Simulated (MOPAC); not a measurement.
# C6H4F2 (1,3-difluorobenzene) at RM1, part 2 of 2

MOPAC 23.2.5. The steps go on from the part before.

### Step 3. The doublet cation: a structure relaxation at RM1

Contents of run.mop:

```
RM1 DISP GNORM=0.05 CHARGE=1 CYCLES=300 DOUBLET AUX(PRECISION=9) THREADS=1
RM1 optimise

F      0.635968 +1    -1.614812 +1     2.062964 +1
C      0.329106 +1    -0.818045 +1     1.049039 +1
C      1.310639 +1     0.036455 +1     0.535720 +1
C      0.981597 +1     0.868588 +1    -0.525831 +1
C     -0.293855 +1     0.861482 +1    -1.074309 +1
C     -1.251562 +1    -0.005118 +1    -0.537067 +1
F     -2.471443 +1    -0.017160 +1    -1.055480 +1
C     -0.966589 +1    -0.860589 +1     0.529549 +1
H      2.316528 +1     0.046737 +1     0.964113 +1
H      1.740863 +1     1.542183 +1    -0.937411 +1
H     -0.547370 +1     1.519121 +1    -1.910150 +1
H     -1.724344 +1    -1.533507 +1     0.939691 +1
```

Run with:

```console
$ mopac run.mop
```

run.out:

```text
MOPAC v23.2.5
RM1 CALCULATION RESULTS

 *  RM1        - The RM1 Hamiltonian to be used
 *  DOUBLET    - SPIN STATE DEFINED AS A DOUBLET
 *
 *
 *
 *                 CHARGE ON SYSTEM = +1
 *
 *
 *
 *  THREADS=1  - MULTI-THREADING NOT USED
 *  CYCLES=    - DO A MAXIMUM OF 300 STEPS
 *  GNORM      - EXIT WHEN GRADIENT NORM DROPS BELOW 0.050
 *  AUX        - OUTPUT AUXILIARY INFORMATION
 *  DISP       - PRINT DISPERSION AND HYDROGEN BOND ENERGIES
RM1 DISP GNORM=0.05 CHARGE=1 CYCLES=300 DOUBLET AUX(PRECISION=9) THREADS=1
 RM1 optimise

   ATOM   CHEMICAL          X               Y               Z
  NUMBER   SYMBOL      (ANGSTROMS)     (ANGSTROMS)     (ANGSTROMS)

     1       F          0.63596800  *  -1.61481200  *   2.06296400  *
     2       C          0.32910600  *  -0.81804500  *   1.04903900  *
     3       C          1.31063900  *   0.03645500  *   0.53572000  *
     4       C          0.98159700  *   0.86858800  *  -0.52583100  *
     5       C         -0.29385500  *   0.86148200  *  -1.07430900  *
     6       C         -1.25156200  *  -0.00511800  *  -0.53706700  *
     7       F         -2.47144300  *  -0.01716000  *  -1.05548000  *
     8       C         -0.96658900  *  -0.86058900  *   0.52954900  *
     9       H          2.31652800  *   0.04673700  *   0.96411300  *
    10       H          1.74086300  *   1.54218300  *  -0.93741100  *
    11       H         -0.54737000  *   1.51912100  *  -1.91015000  *
    12       H         -1.72434400  *  -1.53350700  *   0.93969100  *

          CARTESIAN COORDINATES

    NO.       ATOM           X           Y           Z

     1         F          0.6360     -1.6148      2.0630
     2         C          0.3291     -0.8180      1.0490
     3         C          1.3106      0.0365      0.5357
     4         C          0.9816      0.8686     -0.5258
     5         C         -0.2939      0.8615     -1.0743
     6         C         -1.2516     -0.0051     -0.5371
     7         F         -2.4714     -0.0172     -1.0555
     8         C         -0.9666     -0.8606      0.5295
     9         H          2.3165      0.0467      0.9641
    10         H          1.7409      1.5422     -0.9374
    11         H         -0.5474      1.5191     -1.9102
    12         H         -1.7243     -1.5335      0.9397

           Empirical Formula: C6 H4 F2  =    12 atoms

      MOLECULAR POINT GROUP   :   C2v

 DOUBLET STATE CALCULATION

          UHF CALCULATION, NO. OF ALPHA ELECTRONS =   21
                           NO. OF BETA  ELECTRONS =   20

          Geometry optimization using EF

          DIAGONAL MATRIX USED AS START HESSIAN

 CYCLE:     1 TIME:   0.008 TIME LEFT:  2.00D  GRAD.:   157.382 HEAT:  145.9671
 CYCLE:     2 TIME:   0.008 TIME LEFT:  2.00D  GRAD.:    47.582 HEAT:  142.3590
 CYCLE:     3 TIME:   0.008 TIME LEFT:  2.00D  GRAD.:    58.941 HEAT:  142.1572
 CYCLE:     4 TIME:   0.000 TIME LEFT:  2.00D  GRAD.:    32.658 HEAT:  141.6254
 CYCLE:     5 TIME:   0.008 TIME LEFT:  2.00D  GRAD.:    24.773 HEAT:  141.5332
 CYCLE:     6 TIME:   0.004 TIME LEFT:  2.00D  GRAD.:    28.889 HEAT:  141.5288
 CYCLE:     7 TIME:   0.004 TIME LEFT:  2.00D  GRAD.:    11.844 HEAT:  141.3530
 CYCLE:     8 TIME:   0.004 TIME LEFT:  2.00D  GRAD.:    11.741 HEAT:  141.3484
 CYCLE:     9 TIME:   0.004 TIME LEFT:  2.00D  GRAD.:    14.040 HEAT:  141.3469
 CYCLE:    10 TIME:   0.004 TIME LEFT:  2.00D  GRAD.:    11.171 HEAT:  141.3360
 CYCLE:    11 TIME:   0.000 TIME LEFT:  2.00D  GRAD.:     8.933 HEAT:  141.3287
 CYCLE:    12 TIME:   0.004 TIME LEFT:  2.00D  GRAD.:     4.720 HEAT:  141.3148
 CYCLE:    13 TIME:   0.004 TIME LEFT:  2.00D  GRAD.:     2.215 HEAT:  141.3092
 CYCLE:    14 TIME:   0.004 TIME LEFT:  2.00D  GRAD.:     1.764 HEAT:  141.3078
 CYCLE:    15 TIME:   0.000 TIME LEFT:  2.00D  GRAD.:     1.179 HEAT:  141.3071
 CYCLE:    16 TIME:   0.004 TIME LEFT:  2.00D  GRAD.:     0.906 HEAT:  141.3064
 CYCLE:    17 TIME:   0.004 TIME LEFT:  2.00D  GRAD.:     0.433 HEAT:  141.3059
 CYCLE:    18 TIME:   0.000 TIME LEFT:  2.00D  GRAD.:     0.479 HEAT:  141.3058
 CYCLE:    19 TIME:   0.004 TIME LEFT:  2.00D  GRAD.:     0.278 HEAT:  141.3057
 CYCLE:    20 TIME:   0.004 TIME LEFT:  2.00D  GRAD.:     0.210 HEAT:  141.3056
 CYCLE:    21 TIME:   0.000 TIME LEFT:  2.00D  GRAD.:     0.134 HEAT:  141.3055
 CYCLE:    22 TIME:   0.004 TIME LEFT:  2.00D  GRAD.:     0.105 HEAT:  141.3055
 CYCLE:    23 TIME:   0.004 TIME LEFT:  2.00D  GRAD.:     0.102 HEAT:  141.3055
 CYCLE:    24 TIME:   0.000 TIME LEFT:  2.00D  GRAD.:     0.314 HEAT:  141.3054
 CYCLE:    25 TIME:   0.004 TIME LEFT:  2.00D  GRAD.:     0.161 HEAT:  141.3054
 CYCLE:    26 TIME:   0.000 TIME LEFT:  2.00D  GRAD.:     0.090 HEAT:  141.3054
 CYCLE:    27 TIME:   0.004 TIME LEFT:  2.00D  GRAD.:     0.073 HEAT:  141.3053
 CYCLE:    28 TIME:   0.004 TIME LEFT:  2.00D  GRAD.:     0.086 HEAT:  141.3053
 CYCLE:    29 TIME:   0.000 TIME LEFT:  2.00D  GRAD.:     0.097 HEAT:  141.3053
 CYCLE:    30 TIME:   0.004 TIME LEFT:  2.00D  GRAD.:     0.104 HEAT:  141.3053
 CYCLE:    31 TIME:   0.004 TIME LEFT:  2.00D  GRAD.:     3.285 HEAT:  141.3092
 CYCLE:    32 TIME:   0.004 TIME LEFT:  2.00D  GRAD.:     1.432 HEAT:  141.3056
 CYCLE:    33 TIME:   0.000 TIME LEFT:  2.00D  GRAD.:     0.288 HEAT:  141.3052
 CYCLE:    34 TIME:   0.004 TIME LEFT:  2.00D  GRAD.:     0.046 HEAT:  141.3051

     GRADIENT =  0.04625 IS LESS THAN CUTOFF =  0.05000

 -------------------------------------------------------------------------------
 RM1 DISP GNORM=0.05 CHARGE=1 CYCLES=300 DOUBLET AUX(PRECISION=9) THREADS=1
 RM1 optimise

     GEOMETRY OPTIMISED USING EIGENVECTOR FOLLOWING (EF).
     SCF FIELD WAS ACHIEVED

                              RM1 CALCULATION

          FINAL HEAT OF FORMATION =        141.30514 KCAL/MOL =     591.22072 KJ/MOL

          TOTAL ENERGY            =     -40892.09982 KCAL/MOL = ELECTRONIC ENERGY + CORE-CORE REPULSION
          ENERGY OF ATOMS         =      41033.40496 KCAL/MOL
                              SUM =        141.30514 KCAL/MOL
          DISPERSION ENERGY       =          0.00000 KCAL/MOL
                              SUM =        141.30514 KCAL/MOL = FINAL HEAT OF FORMATION

          TOTAL ENERGY            =      -1773.24928 EV
          ELECTRONIC ENERGY       =      -6037.24729 EV
          CORE-CORE REPULSION     =       4263.99802 EV
          COSMO AREA              =        135.46 SQUARE ANGSTROMS
          COSMO VOLUME            =        126.21 CUBIC ANGSTROMS

          GRADIENT NORM           =          0.04625          =       0.01335 PER ATOM
          IONIZATION POTENTIAL    =         15.932944 EV
          ALPHA SOMO LUMO (EV)    =        -15.933 -6.760
          BETA  SOMO LUMO (EV)    =        -16.124 -8.521
          NO. OF ALPHA ELECTRONS  =         21
          NO. OF BETA  ELECTRONS  =         20
          MOLECULAR WEIGHT        =        114.0944         POINT GROUP:  C2v

          MOLECULAR DIMENSIONS (Angstroms)

            Atom       Atom       Distance
            H    11    F     1     5.21269
            H     9    F     7     4.51891
            F     7    H    12     0.00288

          SCF CALCULATIONS        =         43

          WALL-CLOCK TIME         =      0.117 SECONDS
          COMPUTATION TIME        =      0.085 SECONDS

   ATOM   CHEMICAL          X               Y               Z
  NUMBER   SYMBOL      (ANGSTROMS)     (ANGSTROMS)     (ANGSTROMS)

     1       F          0.63634864  *  -1.61102585  *   2.05913077  *
     2       C          0.30660552  *  -0.83863453  *   1.06182894  *
     3       C          1.32818290  *   0.05218609  *   0.52621405  *
     4       C          0.99877118  *   0.88388609  *  -0.53532658  *
     5       C         -0.27613711  *   0.87705175  *  -1.08385622  *
     6       C         -1.27482501  *  -0.02524803  *  -0.52512897  *
     7       F         -2.46626633  *  -0.01573446  *  -1.05442613  *
     8       C         -0.98519745  *  -0.87737272  *   0.53959393  *
     9       H          2.33703391  *   0.05063802  *   0.96928945  *
    10       H          1.76344026  *   1.56212749  *  -0.94974990  *
    11       H         -0.54773610  *   1.53341517  *  -1.92615951  *
    12       H         -1.74998480  *  -1.55663110  *   0.95344354  *

                             CARTESIAN COORDINATES

   1    F        0.636348645    -1.611025851     2.059130772
   2    C        0.306605518    -0.838634528     1.061828944
   3    C        1.328182904     0.052186085     0.526214048
   4    C        0.998771185     0.883886091    -0.535326584
   5    C       -0.276137114     0.877051749    -1.083856220
   6    C       -1.274825006    -0.025248026    -0.525128970
   7    F       -2.466266333    -0.015734456    -1.054426126
   8    C       -0.985197449    -0.877372717     0.539593934
   9    H        2.337033910     0.050638023     0.969289454
  10    H        1.763440257     1.562127495    -0.949749902
  11    H       -0.547736098     1.533415171    -1.926159511
  12    H       -1.749984796    -1.556631100     0.953443536

           Empirical Formula: C6 H4 F2  =    12 atoms

      MOLECULAR POINT GROUP   :   C2v

          ALPHA EIGENVALUES
 -48.69361 -48.58430 -42.17471 -36.09699 -35.15193 -29.24513 -28.98043 -25.51567
 -24.47845 -23.64576 -23.24931 -22.86663 -22.83907 -22.15403 -20.59227 -20.15843
 -19.12499 -18.85927 -18.20030 -16.02053 -15.93294  -6.76008  -5.53367  -3.83515
  -3.10271  -3.10181  -2.23968  -1.88038  -1.69348  -1.32504  -1.07085  -0.71451
  -0.57887  -0.57392  -0.50152  -0.05625

           BETA EIGENVALUES
 -48.60562 -48.50297 -41.95963 -36.09760 -34.63831 -29.04772 -28.90606 -25.49244
 -24.42681 -23.30652 -22.88629 -22.76718 -22.72993 -22.12520 -20.61566 -20.09118
 -19.02063 -18.13530 -17.72275 -16.12419  -8.52130  -5.30263  -5.22765  -3.39834
  -2.93623  -2.88027  -2.14806  -1.83442  -1.53669  -1.31318  -0.97407  -0.59834
  -0.58012  -0.54358  -0.43322   0.00509

              NET ATOMIC CHARGES AND DIPOLE CONTRIBUTIONS

  ATOM NO.   TYPE          CHARGE      No. of ELECS.   s-Pop       p-Pop
    1          F          -0.069105        7.0691     1.90543     5.16368
    2          C           0.413822        3.5862     1.17873     2.40745
    3          C          -0.033976        4.0340     1.22231     2.81166
    4          C          -0.089592        4.0896     1.18982     2.89977
    5          C          -0.034672        4.0347     1.22216     2.81251
    6          C           0.414340        3.5857     1.17880     2.40686
    7          F          -0.069006        7.0690     1.90541     5.16360
    8          C          -0.343217        4.3432     1.19753     3.14568
    9          H           0.196983        0.8030     0.80302
   10          H           0.190063        0.8099     0.80994
   11          H           0.197001        0.8030     0.80300
   12          H           0.227358        0.7726     0.77264
 DIPOLE           X         Y         Z       TOTAL
 POINT-CHG.     2.432     2.157    -1.319     3.508
 HYBRID        -0.265    -0.235     0.144     0.383
 SUM            2.166     1.921    -1.175     3.125

          ATOMIC ORBITAL ELECTRON POPULATIONS

     Atom    s        px        py        pz
    1  F   1.90543   1.92112   1.69451   1.54804
    2  C   1.17873   0.89182   0.76550   0.75013
    3  C   1.22231   1.00808   0.88098   0.92260
    4  C   1.18982   0.97640   0.98104   0.94232
    5  C   1.22216   0.92492   0.91944   0.96816
    6  C   1.17880   0.78221   0.81535   0.80929
    7  F   1.90541   1.41666   1.92404   1.82290
    8  C   1.19753   1.01092   1.09822   1.03654
    9  H   0.80302
   10  H   0.80994
   11  H   0.80300
   12  H   0.77264

                    (SZ)    =    0.500000
                    (S**2)  =    0.841620

          ATOMIC ORBITAL SPIN POPULATIONS

    Atom   Total    s     px     py     pz
         Atomic
    1  F  0.0361  0.001  0.003  0.019  0.014
    2  C  0.1813  0.003  0.014  0.088  0.075
    3  C  0.5259  0.021  0.055  0.243  0.207
    4  C -0.3383 -0.017 -0.044 -0.148 -0.128
    5  C  0.5239  0.021  0.056  0.242  0.205
    6  C  0.1824  0.003  0.013  0.089  0.077
    7  F  0.0363  0.001 -0.001  0.020  0.016
    8  C -0.1188 -0.006 -0.016 -0.051 -0.045
    9  H -0.0238 -0.024
   10  H  0.0146  0.015
   11  H -0.0237 -0.024
   12  H  0.0041  0.004

 *                    *
 * JOB ENDED NORMALLY *
 *                    *

 TOTAL JOB TIME:             0.12 SECONDS

 == MOPAC DONE ==
```

Run time: 0.14 s. Hardware: 1 thread of AMD EPYC 9R45 (Zen 5), shared host.

Steps, from the record of the run:

```csv
step,energy from the first frame kept (eV),largest force (eV/Å)
0,0.0000,3.8473
2,-0.1652,1.5535
4,-0.1923,0.6097
6,-0.2001,0.3303
8,-0.2003,0.3823
10,-0.2011,0.2316
12,-0.2020,0.0504
14,-0.2021,0.0251
16,-0.2021,0.0086
18,-0.2021,0.0063
20,-0.2021,0.0027
22,-0.2021,0.0024
24,-0.2021,0.0042
26,-0.2022,0.0015
28,-0.2022,0.0025
30,-0.2020,0.0861
32,-0.2022,0.0071
33,-0.2022,0.0008
```

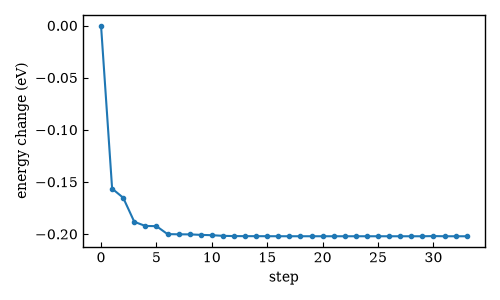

Energy along the run.

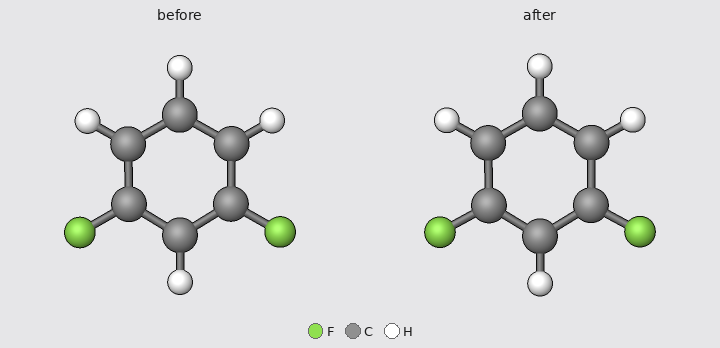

Before and after, at one scale.

After the run. Bond lengths: F1–C2 1.304 Å, C2–C3 1.457 Å, C3–C4 1.388 Å, C4–C5 1.388 Å, C5–C6 1.457 Å, C6–F7 1.304 Å, C2–C8 1.394 Å, C6–C8 1.394 Å, C3–H9 1.102 Å, C4–H10 1.103 Å, C5–H11 1.102 Å, C8–H12 1.103 Å. Some angles: F1–C2–C3 117.8°, F1–C2–C8 120.3°, C3–C2–C8 121.9°, C2–C3–C4 118.7°, C3–C4–C5 121.1°, C4–C5–C6 118.8°, C5–C6–F7 117.8°, C5–C6–C8 121.9°, F7–C6–C8 120.3°, C2–C8–C6 117.5°.

### Step 4. Summary of results

The summary covers parts 1 to 2.

At RM1:

| quantity | value |
| --- | --- |
| run 1, RM1: total energy at the end | -65.50056 Eh |
| run 1, RM1: dipole moment | 1.65 D |
| run 1, RM1: HOMO energy | -9.71 eV |
| run 1, RM1: LUMO energy | -0.03 eV |
| run 1, RM1: HOMO–LUMO gap | 9.69 eV |
| run 1, RM1: heat of formation | -68.8 kcal/mol |
| doublet cation: total energy at the end | -65.16571 Eh |
| doublet cation: HOMO energy (over α and β) | -15.93 eV |
| doublet cation: LUMO energy (over α and β) | -8.52 eV |
| doublet cation: heat of formation | 141.3 kcal/mol |
| doublet cation: ⟨S²⟩ | 0.842 |
| adiabatic ionisation energy (to the doublet cation, no zero-point term) | 9.112 eV |

**Reading.** The adiabatic ionisation energy (to the doublet cation, no zero-point term) is 9.11 eV (879 kJ/mol). The optimisation (run 1, RM1) took 35 steps and changed the energy by -0.149 eV. Experiment gives 1.58 D for the dipole moment (NIST CCCBDB), so the computed value is 0.07 D (5 %) too high. The measured heat of formation at 298 K is -73.9 kcal/mol (CRC Handbook of Chemistry and Physics); the method is off by +5.1 kcal/mol. The optimisation (doublet cation) took 33 steps and changed the energy by -0.202 eV.
